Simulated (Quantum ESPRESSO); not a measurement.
## LiAg3Ir2O6: parallel and opposed starts

Aim: find out which collinear order of LiAg3Ir2O6 costs least.

Method: PBEsol; plane waves with GBRV 1.5 PBEsol potentials, no spin-orbit coupling, in Quantum ESPRESSO 7.5.

## Step 1: Set-up

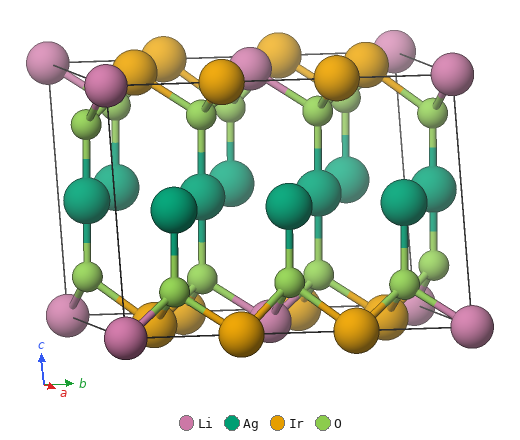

Start, viewed slightly off an axis; lithium pink, silver teal, iridium orange, oxygen green. This picture shows the conventional cell, with its axes. Some periodic images of atoms are drawn too.

The cell comes from the Crystallography Open Database.

## Step 2: Start 1: ferro ++

The signs are those of the starting moments on the seeded atoms, the atoms that are given a moment.

The input, pw.in:

```
&CONTROL
  calculation = 'scf'
  prefix = 'pwscf'
  outdir = './tmp'
  pseudo_dir = './pseudo'
  disk_io = 'nowf'
/
&SYSTEM
  ibrav = 0
  nat = 12
  ntyp = 4
  ecutwfc = 40
  ecutrho = 280
  nbnd = 81
  occupations = 'smearing'
  smearing = 'fd'
  degauss = 0.00367493
  nspin = 2
  starting_magnetization(1) = 0
  starting_magnetization(2) = 0
  starting_magnetization(3) = 0.0667
  starting_magnetization(4) = 0
/
&ELECTRONS
  conv_thr = 2.4d-08
  electron_maxstep = 150
  mixing_beta = 0.3
/
ATOMIC_SPECIES
Li      6.9400 li_pbesol_v1.4.uspp.F.UPF
Ag    107.8682 ag_pbesol_v1.4.uspp.F.UPF
Ir    192.2170 ir_pbesol_v1.2.uspp.F.UPF
O      15.9990 o_pbesol_v1.2.uspp.F.UPF
CELL_PARAMETERS angstrom
   2.6433500000   -4.5750500000    0.0000000000
   2.6433500000    4.5750500000    0.0000000000
  -1.7995602007    0.0000000000    6.2490472941
ATOMIC_POSITIONS crystal
Li      0.0000000000    0.0000000000    0.0000000000
Ag      0.1680000000    0.8320000000    0.5000000000
Ag      0.8320000000    0.1680000000    0.5000000000
Ag      0.5000000000    0.5000000000    0.5000000000
Ir      0.6661000000    0.3339000000    0.0000000000
Ir      0.3339000000    0.6661000000    0.0000000000
O       0.4050000000    0.4050000000    0.1900000000
O       0.5950000000    0.5950000000    0.8100000000
O       0.0630000000    0.7270000000    0.1660000000
O       0.2730000000    0.9370000000    0.8340000000
O       0.9370000000    0.2730000000    0.8340000000
O       0.7270000000    0.0630000000    0.1660000000
K_POINTS automatic
4 4 4 0 0 0
```

Started as:

```
$ OMP_NUM_THREADS=1 mpirun -n 4 pw.x -nk 4 -in pw.in > pw.out
```

The program printed:

```text
Program PWSCF v.7.5 starts

     Message from routine setup:
     using ibrav=0 with symmetry is DISCOURAGED, use correct ibrav instead

     K-points division:     npool     =       4
     Subspace diagonalization in iterative solution of the eigenvalue problem:

     G-vector sticks info
     --------------------
     sticks:   dense  smooth     PW     G-vecs:    dense   smooth      PW
     Sum        1921    1099    349                80675    34805    6159

     Using Slab Decomposition

     bravais-lattice index     =            0
     lattice parameter (alat)  =       9.9849  a.u.
     unit-cell volume          =    1019.9783 (a.u.)^3
     number of atoms/cell      =           12
     number of atomic types    =            4
     number of electrons       =       126.00
     number of Kohn-Sham states=           81
     kinetic-energy cutoff     =      40.0000  Ry
     charge density cutoff     =     280.0000  Ry
     scf convergence threshold =      2.4E-08
     mixing beta               =       0.3000
     number of iterations used =            8  plain     mixing
     Exchange-correlation= SLA  PW   PSX  PSC
                           (   1   4  10   8   0   0   0)

     celldm(1)=   9.984906  celldm(2)=   0.000000  celldm(3)=   0.000000
     celldm(4)=   0.000000  celldm(5)=   0.000000  celldm(6)=   0.000000

     crystal axes: (cart. coord. in units of alat)
               a(1) = (   0.500276  -0.865866   0.000000 )
               a(2) = (   0.500276   0.865866   0.000000 )
               a(3) = (  -0.340582   0.000000   1.182684 )

     reciprocal axes: (cart. coord. in units 2 pi/alat)
               b(1) = (  0.999449 -0.577457  0.287815 )
               b(2) = (  0.999449  0.577457  0.287815 )
               b(3) = ( -0.000000  0.000000  0.845534 )

     PseudoPot. # 1 for Li read from file:
     li_pbesol_v1.4.uspp.F.UPF
     Pseudo is Ultrasoft, Zval =  3.0
     Generated by new atomic code, or converted to UPF format
     Using radial grid of  751 points,  5 beta functions with:
                l(1) =   0
                l(2) =   0
                l(3) =   0
                l(4) =   1
                l(5) =   1
     Q(r) pseudized with 10 coefficients,  rinner =    1.150   1.150   1.150

     PseudoPot. # 2 for Ag read from file:
     ag_pbesol_v1.4.uspp.F.UPF
     Pseudo is Ultrasoft + core correction, Zval = 19.0
     Generated by new atomic code, or converted to UPF format
     Using radial grid of  887 points,  6 beta functions with:
                l(1) =   0
                l(2) =   0
                l(3) =   1
                l(4) =   1
                l(5) =   2
                l(6) =   2
     Q(r) pseudized with  6 coefficients,  rinner =    1.300   1.300   1.300
                                                       1.300   1.300

     PseudoPot. # 3 for Ir read from file:
     ir_pbesol_v1.2.uspp.F.UPF
     Pseudo is Ultrasoft + core correction, Zval = 15.0
     Generated by new atomic code, or converted to UPF format
     Using radial grid of  983 points,  7 beta functions with:
                l(1) =   0
                l(2) =   0
                l(3) =   1
                l(4) =   1
                l(5) =   1
                l(6) =   2
                l(7) =   2
     Q(r) pseudized with  8 coefficients,  rinner =    1.400   1.400   1.400
                                                       1.400   1.400

     PseudoPot. # 4 for O  read from file:
     o_pbesol_v1.2.uspp.F.UPF
     Pseudo is Ultrasoft + core correction, Zval =  6.0
     Generated by new atomic code, or converted to UPF format
     Using radial grid of  737 points,  5 beta functions with:
                l(1) =   0
                l(2) =   0
                l(3) =   1
                l(4) =   1
                l(5) =   2
     Q(r) pseudized with  8 coefficients,  rinner =    0.900   0.900   0.900
                                                       0.900   0.900

     atomic species   valence    mass     pseudopotential
     Li                3.00     6.94000     Li( 1.00)
     Ag               19.00   107.86820     Ag( 1.00)
     Ir               15.00   192.21700     Ir( 1.00)
     O                 6.00    15.99900     O ( 1.00)

     Starting magnetic structure
     atomic species   magnetization
     Li              0.000
     Ag              0.000
     Ir              0.067
     O               0.000

      4 Sym. Ops., with inversion, found

   Cartesian axes

     site n.     atom                  positions (alat units)
         1        Li     tau(   1) = (   0.0000000   0.0000000   0.0000000  )
         2        Ag     tau(   2) = (   0.3299850   0.5749351   0.5913420  )
         3        Ag     tau(   3) = (   0.3299850  -0.5749351   0.5913420  )
         4        Ag     tau(   4) = (   0.3299850   0.0000000   0.5913420  )
         5        Ir     tau(   5) = (   0.5002759  -0.2876407   0.0000000  )
         6        Ir     tau(   6) = (   0.5002759   0.2876407   0.0000000  )
         7        O      tau(   7) = (   0.3405129   0.0000000   0.2247099  )
         8        O      tau(   8) = (   0.3194571  -0.0000000   0.9579740  )
         9        O      tau(   9) = (   0.3386814   0.5749351   0.1963255  )
        10        O      tau(  10) = (   0.3212887   0.5749351   0.9863584  )
        11        O      tau(  11) = (   0.3212887  -0.5749351   0.9863584  )
        12        O      tau(  12) = (   0.3386814  -0.5749351   0.1963255  )

     number of k points=    24  Fermi-Dirac smearing, width (Ry)=  0.0037
                       cart. coord. in units 2pi/alat
        k(    1) = (   0.0000000   0.0000000   0.0000000), wk =   0.0156250
        k(    2) = (   0.0000000   0.0000000   0.2113836), wk =   0.0312500
        k(    3) = (   0.0000000   0.0000000  -0.4227672), wk =   0.0156250
        k(    4) = (   0.2498621   0.1443641   0.0719537), wk =   0.0625000
        k(    5) = (   0.2498621   0.1443641   0.2833373), wk =   0.0625000
        [... 19 further k-points ...]

     Dense  grid:    80675 G-vectors     FFT dimensions: (  54,  54,  72)

     Smooth grid:    34805 G-vectors     FFT dimensions: (  45,  45,  50)

     Check: negative core charge=   -0.000002
     Generating pointlists ...
     new r_m :   0.1594 (alat units)  1.5915 (a.u.) for type    1
     new r_m :   0.1513 (alat units)  1.5107 (a.u.) for type    2
     new r_m :   0.1583 (alat units)  1.5802 (a.u.) for type    3
     new r_m :   0.1513 (alat units)  1.5107 (a.u.) for type    4

     Initial potential from superposition of free atoms

     starting charge     123.0490, renormalised to     126.0000

     negative rho (up, down):  3.920E-01 3.428E-01
     Starting wfcs are   92 randomized atomic wfcs

     Self-consistent Calculation

     iteration #  1     ecut=    40.00 Ry     beta= 0.30
     Davidson diagonalization with overlap
     ethr =  1.00E-02,  avg # of iterations =  2.9

     negative rho (up, down):  3.600E-01 3.160E-01

     total energy              =   -1454.92834250 Ry
     estimated scf accuracy    <      11.40319499 Ry

     total magnetization       =     1.11 Bohr mag/cell
     absolute magnetization    =     1.26 Bohr mag/cell

     iteration #  2     ecut=    40.00 Ry     beta= 0.30
     Davidson diagonalization with overlap
     ethr =  9.05E-03,  avg # of iterations =  2.0

     negative rho (up, down):  3.520E-01 3.086E-01

     total energy              =   -1457.25959979 Ry
     estimated scf accuracy    <       0.87402141 Ry

     total magnetization       =     1.56 Bohr mag/cell
     absolute magnetization    =     1.68 Bohr mag/cell

     iteration #  3     ecut=    40.00 Ry     beta= 0.30
     Davidson diagonalization with overlap
     ethr =  6.94E-04,  avg # of iterations =  3.9

     negative rho (up, down):  3.487E-01 3.080E-01

     total energy              =   -1457.36657845 Ry
     estimated scf accuracy    <       0.16363081 Ry

     total magnetization       =     1.21 Bohr mag/cell
     absolute magnetization    =     1.32 Bohr mag/cell

     [... further iterations left out ...]

     iteration # 12     ecut=    40.00 Ry     beta= 0.30
     Davidson diagonalization with overlap
     ethr =  1.10E-09,  avg # of iterations =  3.4

     negative rho (up, down):  3.380E-01 2.995E-01

     total energy              =   -1457.38528164 Ry
     estimated scf accuracy    <       0.00000078 Ry

     total magnetization       =     1.59 Bohr mag/cell
     absolute magnetization    =     1.70 Bohr mag/cell

     iteration # 13     ecut=    40.00 Ry     beta= 0.30
     Davidson diagonalization with overlap
     ethr =  6.19E-10,  avg # of iterations =  2.0

     negative rho (up, down):  3.380E-01 2.994E-01

     total energy              =   -1457.38528193 Ry
     estimated scf accuracy    <       0.00000016 Ry

     total magnetization       =     1.59 Bohr mag/cell
     absolute magnetization    =     1.70 Bohr mag/cell

     iteration # 14     ecut=    40.00 Ry     beta= 0.30
     Davidson diagonalization with overlap
     ethr =  1.29E-10,  avg # of iterations =  2.8

     negative rho (up, down):  3.380E-01 2.994E-01

     total energy              =   -1457.38528206 Ry
     estimated scf accuracy    <       0.00000008 Ry

     total magnetization       =     1.59 Bohr mag/cell
     absolute magnetization    =     1.70 Bohr mag/cell

     iteration # 15     ecut=    40.00 Ry     beta= 0.30
     Davidson diagonalization with overlap
     ethr =  6.66E-11,  avg # of iterations =  2.0

     negative rho (up, down):  3.381E-01 2.994E-01

     Magnetic moment per site  (integrated on atomic sphere of radius R)
     atom   1 (R=0.159)  charge=  2.1688  magn=  0.0054
     atom   2 (R=0.151)  charge= 14.7490  magn=  0.0145
     atom   3 (R=0.151)  charge= 14.7490  magn=  0.0145
     atom   4 (R=0.151)  charge= 14.7245  magn=  0.0311
     atom   5 (R=0.158)  charge=  9.9026  magn=  0.3955
     atom   6 (R=0.158)  charge=  9.9026  magn=  0.3955
     atom   7 (R=0.151)  charge=  5.2809  magn=  0.0737
     atom   8 (R=0.151)  charge=  5.2809  magn=  0.0737
     atom   9 (R=0.151)  charge=  5.2778  magn=  0.0552
     atom  10 (R=0.151)  charge=  5.2778  magn=  0.0552
     atom  11 (R=0.151)  charge=  5.2778  magn=  0.0552
     atom  12 (R=0.151)  charge=  5.2778  magn=  0.0552

     End of self-consistent calculation

     [... lines left out ...]
     the Fermi energy is    11.7560 ev

!    total energy              =   -1457.38528215 Ry
     estimated scf accuracy    <       0.00000002 Ry
     smearing contrib. (-TS)   =      -0.00425736 Ry
     internal energy E=F+TS    =   -1457.38102479 Ry

     The total energy is F=E-TS. E is the sum of the following terms:
     one-electron contribution =    -607.38781727 Ry
     hartree contribution      =     367.36792234 Ry
     xc contribution           =    -232.23284186 Ry
     ewald contribution        =    -985.12828800 Ry

     total magnetization       =     1.59 Bohr mag/cell
     absolute magnetization    =     1.70 Bohr mag/cell

     convergence has been achieved in  15 iterations

=------------------------------------------------------------------------------=
   JOB DONE.
=------------------------------------------------------------------------------=
```

The job ended after 94 s (4 MPI ranks of AMD EPYC 9R14 (Zen 4), shared host; peak memory 1.2 GiB).

Spin moment in the atom's sphere by atom:

```
atom  spin moment in the atom's sphere (μB)
 Li1                                  0.005
 Ag2                                  0.015
 Ag3                                  0.015
 Ag4                                  0.031
 Ir5                                  0.396
 Ir6                                  0.396
  O7                                  0.074
  O8                                  0.074
  O9                                  0.055
 O10                                  0.055
 O11                                  0.055
 O12                                  0.055
```

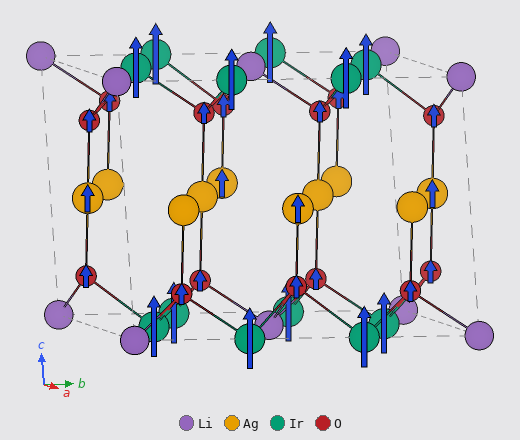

Spin moment in the atom's sphere as arrows, the longest 0.396 μB. Up and down stand for the sign. Arrows give size and sign along the axis of quantisation, drawn up and down the page. Each arrow also spans its atom, so small moments look longer than they are. Some periodic images of atoms are drawn too.

This step gave:

* smearing term TS: 0.05792 eV
* magnetization: 1.594 μB
* absolute magnetization: 1.705 μB
* final state: ferromagnetic

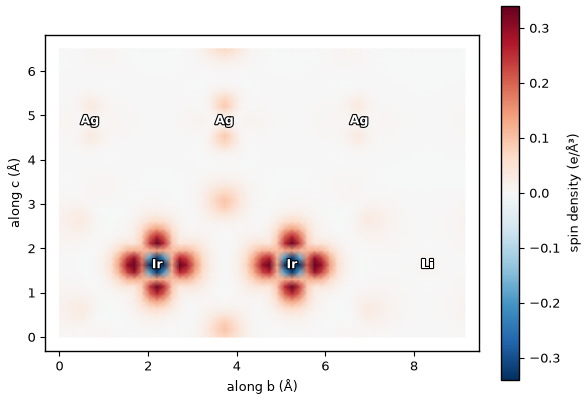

Spin density in the bc plane of the conventional cell at fractional x = 0.000, with atoms of Li and Ag and Ir within 0.2 Å of it. The map starts off the cell's origin, so that atoms lie inside it.

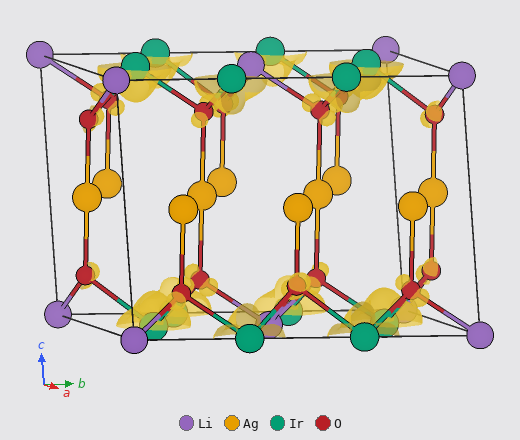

Surfaces of spin density = ±0.1 e/Å³, which hold about 50 % of the integral of its size. The two colours are the two signs.

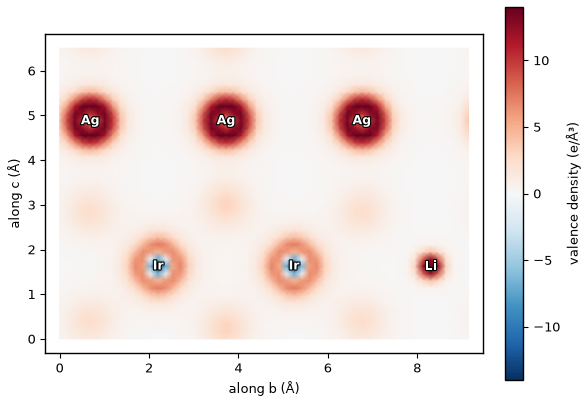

Valence density in the bc plane of the conventional cell at fractional x = 0.000, with atoms of Li and Ag and Ir within 0.2 Å of it. It is the smooth field of the valence electrons, not physical close to the nuclei. The map starts off the cell's origin, so that atoms lie inside it.

[end of part 1 of 2]

[Logs and program files are shortened in this print: banners, set-up blocks, solver, clock and traceback lines can be left out without a mark of their own.]

[Logs are printed without paths, hosts, clocks, repeated set-up lines and the standing remarks that a program may print on its own settings, such as how far it seeks lower states.]

[Hosts, paths, dates, database ids (printed as entryN), source tags and the programs' standing remarks are cut or masked in the printed files.]

[Where a cell is said to come from a database of computed structures, the database is the Materials Project.]
